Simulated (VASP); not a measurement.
# Sr3Cr2O8 with AM05 + U: from relaxation to properties

Aim: relax Sr3Cr2O8 with AM05 + U, compute its properties on that cell and hold them against experiment. The steps: full relaxation (AM05 + U), single point with fields (AM05 + U), bands along the symmetry lines (AM05 + U) and density of states (AM05 + U). The start is a cell from a database of measured crystal structures.

Main program and level: VASP 6.6.1; AM05, DFT+U (Cr d 4 eV), spin-polarised from a ferromagnetic start; plane waves and PAW (Sr_sv, Cr_pv, O).

The experiments to compare with:

“Orbital ordering promotes weakly-interacting S=1/2 dimers in the triangular lattice compound Sr3Cr2O8” (2008, arxiv:0807.0877) reports for Sr3Cr2O8, rhombohedral high-temperature phase, by neutron powder diffraction, Rietveld (solid state reaction in air, quenched, 295 K): lattice constant a (a, hexagonal setting) 5.57218 ± 5e-05 Å [room-temperature average structure with anomalously large apical-oxygen displacement …]; lattice constant c (c, hexagonal setting) 20.1703 ± 0.0003 Å [room-temperature average structure with anomalously large apical-oxygen displacement …].

Most raw output is cut from this account.

## (1) The starting structure

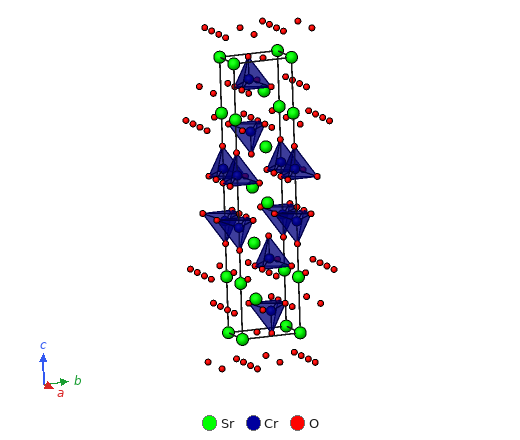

The cell as given, slightly off an axis (strontium green, chromium blue, oxygen red). This picture shows the conventional cell, with its axes. Some periodic images of atoms are drawn too.

As a file:

```cif
data_structure
_symmetry_space_group_name_H-M 'P 1'
_symmetry_Int_Tables_number 1
_cell_length_a 7.4662
_cell_length_b 7.4662
_cell_length_c 7.4662
_cell_angle_alpha 43.737
_cell_angle_beta 43.737
_cell_angle_gamma 43.737
_cell_volume 180.58
loop_
_atom_site_label
_atom_site_type_symbol
_atom_site_fract_x
_atom_site_fract_y
_atom_site_fract_z
_atom_site_occupancy
Sr1 Sr 0.00000 0.00000 0.00000 1
Sr2 Sr 0.20300 0.20300 0.20300 1
Sr3 Sr 0.79700 0.79700 0.79700 1
Cr4 Cr 0.40500 0.40500 0.40500 1
Cr5 Cr 0.59500 0.59500 0.59500 1
O6 O 0.32300 0.32300 0.32300 1
O7 O 0.67700 0.67700 0.67700 1
O8 O 0.73300 0.22500 0.73300 1
O9 O 0.73300 0.73300 0.22500 1
O10 O 0.22500 0.73300 0.73300 1
O11 O 0.26700 0.77500 0.26700 1
O12 O 0.77500 0.26700 0.26700 1
O13 O 0.26700 0.26700 0.77500 1
```

## (2) Full relaxation (AM05 + U)

Properties are meant for the cell that this level of theory prefers, so cell and atoms are relaxed first (ISIF = 3) until forces and stress are small; EDIFFG sets the threshold. AM05 is built from the electron gas and the surface model, and does well on lattice constants. A Hubbard U penalises fractional filling of the localised shell, which semilocal functionals favour.

INCAR

```
SYSTEM = Sr3Cr2O8
PREC = Accurate
ENCUT = 520
EDIFF = 1E-06
NELM = 100
ISMEAR = 0
SIGMA = 0.05
LREAL = .FALSE.
ALGO = Normal
GGA = AM
NBANDS = 74
ISPIN = 2
MAGMOM = 0 0 0 3 3 0 0 0 0 0 0 0 0
LDAU = .TRUE.
LDAUTYPE = 2
LDAUL = -1 2 -1
LDAUU = 0 4 0
LDAUJ = 0 0 0
LDAUPRINT = 1
LASPH = .TRUE.
LMAXMIX = 4
LORBIT = 11
LWAVE = .FALSE.
LCHARG = .FALSE.
KPAR = 8
IBRION = 2
NSW = 60
ISIF = 3
EDIFFG = -0.01
```

POSCAR

```
Sr3Cr2O8
1.0
    2.7810000000      1.6056110986      6.7403300000
   -2.7810000000      1.6056110986      6.7403300000
    0.0000000000     -3.2112221972      6.7403300000
Sr Cr O
3 2 8
Direct
    0.0000000000      0.0000000000      0.0000000000
    0.2030000000      0.2030000000      0.2030000000
    0.7970000000      0.7970000000      0.7970000000
    0.4050000000      0.4050000000      0.4050000000
    0.5950000000      0.5950000000      0.5950000000
    0.3230000000      0.3230000000      0.3230000000
    0.6770000000      0.6770000000      0.6770000000
    0.7330000000      0.2250000000      0.7330000000
    0.7330000000      0.7330000000      0.2250000000
    0.2250000000      0.7330000000      0.7330000000
    0.2670000000      0.7750000000      0.2670000000
    0.7750000000      0.2670000000      0.2670000000
    0.2670000000      0.2670000000      0.7750000000
```

KPOINTS

```
Automatic mesh
0
Gamma
6 6 6
0 0 0
```

Potentials, in the order of the species: Sr_sv, Cr_pv and O (PBE family, release 64).

Started as:

```
mpirun -np 8 vasp_std
```

The job ended after 39 min (8 MPI ranks of Intel Xeon Platinum 8488C (Sapphire Rapids), shared host; peak memory 8.2 GiB).

The magnetic state follows from one typed start and may not be the lowest. The PAW data sets were made with PBE, which is usual practice but a small mismatch for other functionals. The run keeps the 12 symmetry operations of its start, so it cannot find a distortion of lower symmetry.

The steps of the relaxation:

```
step  energy less that of the first step (eV)  largest force (eV/Å)  pressure (GPa)  volume (Å³)
   1                                   0.0000                2.1822           -1.77       180.58
   2                                   0.6763                5.2873            5.23       176.59
   3                                  -0.1518                0.3869           -0.49       179.36
   4                                  -0.1490                0.5353            1.95       178.23
   5                                  -0.1630                0.0639            0.65       178.82
   6                                  -0.1673                0.1284            0.20       179.80
   7                                  -0.1677                0.2019            0.03       180.18
   8                                  -0.1696                0.0359           -0.20       180.77
   9                                  -0.1696                0.0345           -0.19       180.77
  10                                  -0.1700                0.0297           -0.05       180.68
  11                                  -0.1701                0.0416            0.01       180.64
  12                                  -0.1701                0.0683            0.15       180.55
  13                                  -0.1701                0.0517            0.08       180.60
  14                                  -0.1705                0.0452            0.05       180.62
  15                                  -0.1704                0.0601           -0.01       180.67
  16                                  -0.1706                0.0413            0.00       180.64
  17                                  -0.1707                0.0576           -0.02       180.66
  18                                  -0.1707                0.0445           -0.01       180.65
  19                                  -0.1709                0.0330            0.01       180.65
  20                                  -0.1711                0.0166            0.06       180.62
  21                                  -0.1711                0.0163           -0.04       180.73
  22                                  -0.1711                0.0084           -0.02       180.67
```

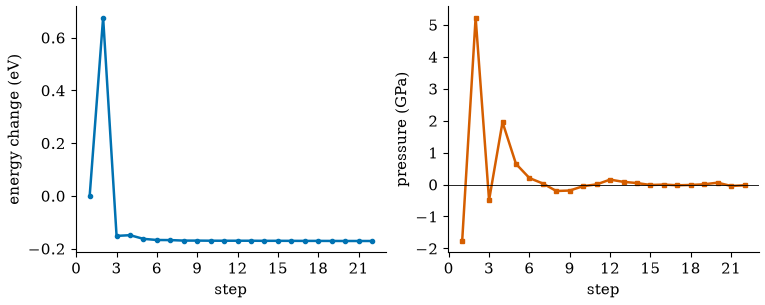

Energy and pressure along the relaxation.

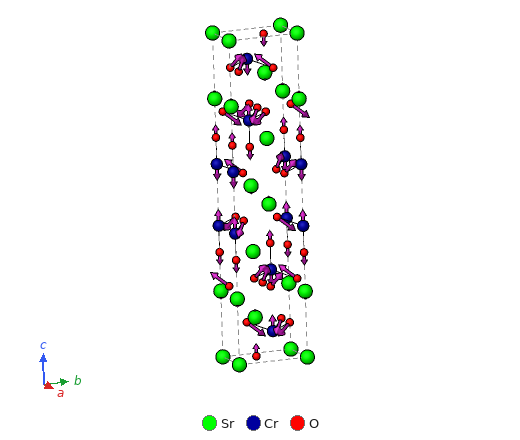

Displacements in the relaxation, exaggerated, measured against the changing cell; the longest in the cell stands for 0.04 Å. Some periodic images of atoms are drawn too.

```
conventional cell, symmetrised  before   after  change
                         a (Å)   5.562   5.575  +0.2 %
                         b (Å)   5.562   5.575  +0.2 %
                         c (Å)  20.221  20.140  -0.4 %
              volume (Å³/atom)   13.89   13.90  +0.1 %
```

The atoms that moved most (Å, as changes of fractional coordinates times the final cell):

```
atom      dx      dy      dz  length
 O13   0.000   0.028  -0.022   0.035
  O9   0.000  -0.028   0.022   0.035
 O11   0.024  -0.014  -0.022   0.035
 O12  -0.024  -0.014  -0.022   0.035
  O8  -0.024   0.014   0.022   0.035
 O10   0.024   0.014   0.022   0.035
 Cr5   0.000   0.000  -0.020   0.020
 Cr4   0.000   0.000   0.020   0.020
```

The relaxed structure:

```
Sr Cr O
1.0
     2.78727    1.60923    6.71347
    -2.78727    1.60923    6.71347
     0.00000   -3.21846    6.71347
Sr Cr O
3 2 8
Cartesian
  0.0000 0.0000 0.0000
  0.0000 0.0000 4.0847
  0.0000 0.0000 16.0557
  0.0000 0.0000 8.1772
  0.0000 0.0000 11.9632
  0.0000 0.0000 6.4886
  0.0000 0.0000 13.6518
  1.3921 -0.8037 11.3744
  0.0000 1.6074 11.3744
  -1.3921 -0.8037 11.3744
  -1.3921 0.8037 8.7660
  1.3921 0.8037 8.7660
  0.0000 -1.6074 8.7660
```

This step gave:

* electrons: 102
* bands: 74
* irreducible k-points: 32
* symmetry operations: 12
* free energy (TOTEN): -88.8165 eV
* energy at zero smearing: -88.8099 eV
* Fermi energy: 3.643 eV
* pressure: -0.02280 GPa
* moment of the cell, from the last line of the log: 2 μB
* metallic: yes
* SCF cycles over all ionic steps: 171

Spin moment in the PAW sphere by atom:

```
atom  spin moment in the PAW sphere (μB)
 Sr1                                0.00
 Sr2                                0.01
 Sr3                                0.01
 Cr4                                1.23
 Cr5                                1.23
  O6                               -0.06
  O7                               -0.06
  O8                               -0.07
  O9                               -0.07
 O10                               -0.07
 O11                               -0.07
 O12                               -0.07
 O13                               -0.07
```

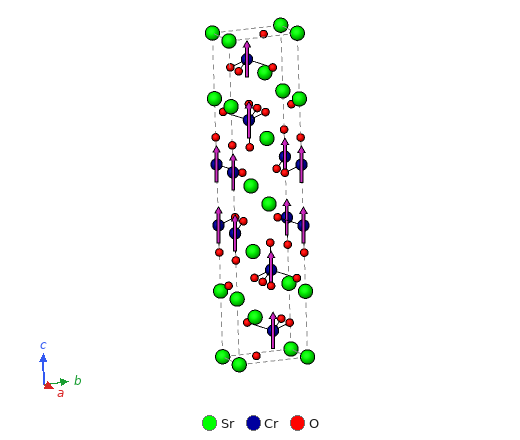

Spin moment in the PAW sphere as arrows, the longest 1.23 μB. Up and down stand for the sign. Arrows give size and sign along the axis of quantisation, drawn up and down the page. Some periodic images of atoms are drawn too.

It ends with a largest force of 0.008 eV/Å and a pressure of -0.02 GPa. The volume lies +0.1 % from that of the database's start.

## (3) Single point with fields (AM05 + U)

The relaxed cell gets a fresh self-consistent run, on a basis set for its own volume, to fix the density and to check the remaining stress.

Changes to INCAR since step 2:

```diff
@@ -23,7 +23,5 @@
 LWAVE = .FALSE.
-LCHARG = .FALSE.
-KPAR = 8
-IBRION = 2
-NSW = 60
-ISIF = 3
-EDIFFG = -0.01
+LCHARG = .TRUE.
+ISIF = 2
+LELF = .TRUE.
+LVHAR = .TRUE.
```

POSCAR

```
Sr3Cr2O8
1.0
    2.7872705694      1.6092314135      6.7134689703
   -2.7872705694      1.6092314135      6.7134689703
    0.0000000000     -3.2184628270      6.7134689703
Sr Cr O
3 2 8
Direct
    0.0000000000      0.0000000000      0.0000000000
    0.2028103290      0.2028103290      0.2028103290
    0.7971896710      0.7971896710      0.7971896710
    0.4060119854      0.4060119854      0.4060119854
    0.5939880146      0.5939880146      0.5939880146
    0.3221685022      0.3221685022      0.3221685022
    0.6778314978      0.6778314978      0.6778314978
    0.7312340497      0.2317958609      0.7312340497
    0.7312340497      0.7312340497      0.2317958609
    0.2317958609      0.7312340497      0.7312340497
    0.2687659503      0.7682041391      0.2687659503
    0.7682041391      0.2687659503      0.2687659503
    0.2687659503      0.2687659503      0.7682041391
```

KPOINTS is that of step 2.

Started as:

```
mpirun -np 8 vasp_std
```

Wall time 3.8 min (8 MPI ranks); peak memory 2.4 GiB; 30 min of CPU time.

With spin, VASP writes an ELF for each channel.

Numbers from this step:

```
SCF cycles                                        : 18
bands                                             : 80
free energy (TOTEN)                               : -88.8166 eV
energy at zero smearing                           : -88.8100 eV
pressure                                          : -0.006882 GPa
moment of the cell, from the last line of the log : 2.000 μB
```

Valence electrons inside each PAW sphere by angular momentum. Sphere charges, by row:

```
atom  s (e)  p (e)  d (e)  tot (e)
 Sr1  1.994  5.748  0.175    7.918
 Sr2  1.998  5.757  0.202    7.956
 Sr3  1.998  5.757  0.202    7.956
 Cr4  0.495  6.617  4.424    11.54
 Cr5  0.495  6.617  4.424    11.54
  O6  1.576  3.411      0    4.988
  O7  1.576  3.411      0    4.988
  O8  1.573  3.422      0    4.995
  O9  1.573  3.422      0    4.995
 O10  1.573  3.422      0    4.995
 O11  1.573  3.422      0    4.995
 O12  1.573  3.422      0    4.995
 O13  1.573  3.422      0    4.995
```

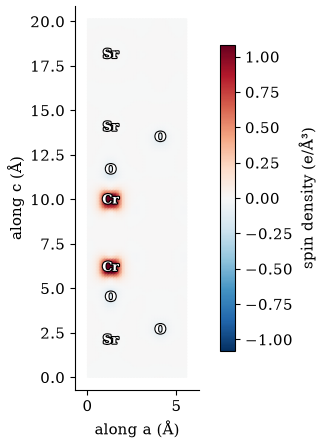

Spin density in the ac plane of the conventional cell at fractional y = 0.000, with atoms of Sr and Cr and O within 0.2 Å of it. The map starts off the cell's origin, so that atoms lie inside it.

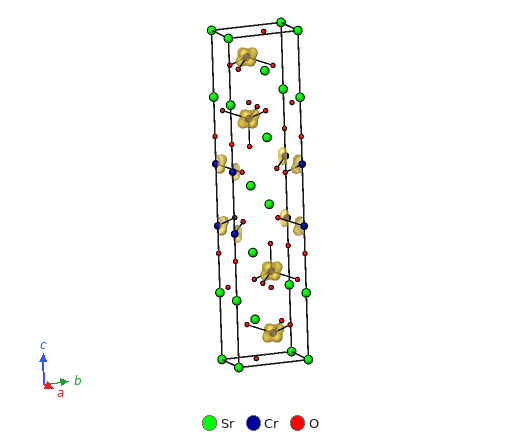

Surface of spin density = 0.37 e/Å³, which holds about 50 % of the integral of its size.

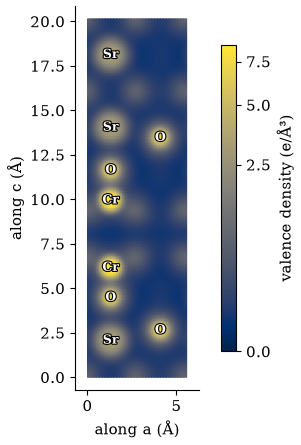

Valence density in the ac plane of the conventional cell at fractional y = 0.000, with atoms of Sr and Cr and O within 0.2 Å of it. It is the smooth field of the valence electrons, not physical close to the nuclei. The map starts off the cell's origin, so that atoms lie inside it. The colour scale is stretched toward low values.

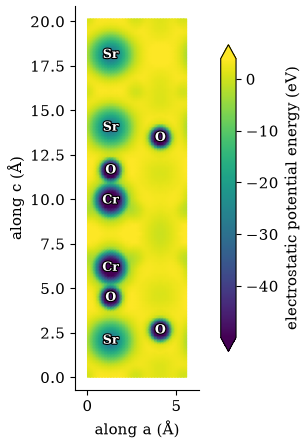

Electrostatic potential energy in the ac plane of the conventional cell at fractional y = 0.000, with atoms of Sr and Cr and O within 0.2 Å of it. With pseudopotentials it is smooth inside the atoms' cores, unlike the true potential. The map starts off the cell's origin, so that atoms lie inside it.

In this run the pressure is -0.01 GPa, small enough to go on.

## (4) Bands along the symmetry lines (AM05 + U)

Levels along the symmetry lines show where the bands peak and cross; KPOINTS_OPT computes them in the converged potential.

Changes to INCAR since step 3:

```diff
@@ -10,5 +10,5 @@
 GGA = AM
-NBANDS = 74
+NBANDS = 89
 ISPIN = 2
-MAGMOM = 0 0 0 3 3 0 0 0 0 0 0 0 0
+MAGMOM = 0.001 0.005 0.005 1.231 1.231 -0.062 -0.062 -0.066 -0.066 -0.066 -0.066 -0.066 -0.066
 LDAU = .TRUE.
@@ -23,5 +23,3 @@
 LWAVE = .FALSE.
-LCHARG = .TRUE.
-ISIF = 2
-LELF = .TRUE.
-LVHAR = .TRUE.
+LCHARG = .FALSE.
+KPAR = 8
```

POSCAR is that of step 3.

KPOINTS is that of step 3.

KPOINTS_OPT

```
Line mode
12
Line-mode
Reciprocal
  0.00000000   0.00000000   0.00000000 GAMMA
  0.50000000   0.00000000   0.00000000 L

  0.50000000   0.00000000   0.00000000 L
  0.50000000   0.20497134  -0.20497134 B1

  0.79502866   0.50000000   0.20497134 B
  0.50000000   0.50000000   0.50000000 Z

  0.50000000   0.50000000   0.50000000 Z
  0.00000000   0.00000000   0.00000000 GAMMA

  0.00000000   0.00000000   0.00000000 GAMMA
  0.35248567   0.00000000  -0.35248567 X

  0.64751433   0.35248567   0.00000000 Q
  0.50000000   0.50000000   0.00000000 F

  0.50000000   0.50000000   0.00000000 F
  0.64751433   0.64751433   0.20497134 P1

  0.64751433   0.64751433   0.20497134 P1
  0.50000000   0.50000000   0.50000000 Z

  0.50000000   0.00000000   0.00000000 L
  0.79502866   0.35248567   0.35248567 P
```

Started as:

```
mpirun -np 8 vasp_std
```

It took 25 min on 8 MPI ranks.

The run ended with an error.

VASP's message: “ERROR FEXCF: supplied exchange-correlation table is too small, maximal index : 3970”. No number of this run is used.

## (5) Density of states (AM05 + U)

Here the states are counted by energy and projected on the atoms. The mesh is finer than in the run before.

Changes to INCAR since step 4:

```diff
@@ -5,3 +5,3 @@
 NELM = 100
-ISMEAR = 0
+ISMEAR = -5
 SIGMA = 0.05
@@ -25 +25,2 @@
 KPAR = 8
+NEDOS = 2001
```

POSCAR is that of step 4.

KPOINTS

```
Automatic mesh
0
Gamma
9 9 9
0 0 0
```

Started as:

```
mpirun -np 8 vasp_std
```

Elapsed: 39 min, on 8 MPI ranks.

The run ended with an error.

VASP's message: “ERROR FEXCF: supplied exchange-correlation table is too small, maximal index : 3859”. No number of this run is used.

## (6) Summary of results

| Property | Result |
| --- | --- |
| relaxed volume | 13.90 Å³/atom |
| relaxed conventional cell a, b, c | 5.575, 5.575, 20.140 Å; angles 90.0, 90.0, 120.0° |
| space group after relaxing, within 0.02 Å | R-3m (No. 166) |
| moment of the cell (6×6×6 mesh) | 2.00 μB |
| largest site moment (6×6×6 mesh) | 1.23 μB on Cr4 |

What this shows: With AM05 + U, Sr3Cr2O8 relaxes to 13.90 Å³/atom in space group R-3m and keeps moments of up to 1.23 μB (6×6×6 mesh). Against the listed cell the volume lies +0.1 % (a +0.2 %, c -0.4 %). Not obtained: bands along the symmetry lines (AM05 + U), because the run crashed. Not obtained: density of states (AM05 + U), because the run crashed. Spin-orbit coupling is left out; it would split some degenerate bands. Only the typed magnetic starts were tried, so the magnetic ground state may differ and with it the other results. No search among competing phases was made, and a listed structure need not be the one stable at ambient conditions. All values are for a static lattice at zero temperature.

Calculation against experiment:

| quantity | measured | AM05, DFT+U |
| --- | --- | --- |
| lattice constant a (Å) | 5.57218 | 5.575 (+0.0 %) |
| lattice constant c (Å) | 20.1703 | 20.140 (-0.1 %) |

Measured values from arxiv:0807.0877 (2008).

Verdict: The lattice constant a matches within 0.05 %. The lattice constant c is off by -0.1 %. The magnetic state of these runs (an ordered one) need not be that of the sample, so the match is not graded. Zero-point motion and thermal expansion (measured at up to 295 K) are not in the computed lattice constants.

[Lines on the potential files, build, host, timing and source positions are cut from VASP's logs without a mark.]

[Logs are printed without paths, hosts, clocks, repeated set-up lines and the standing remarks that a program may print on its own settings, such as how far it seeks lower states.]

[Hosts, paths, dates, database ids (printed as entryN), source tags and the programs' standing remarks are cut or masked in the printed files.]

[A measured line is paired with the nearest computed mode of its activity, which favours agreement.]

[In band tables of VASP the shares of atoms and orbitals are scaled to a sum of 1 inside the atoms' spheres.]
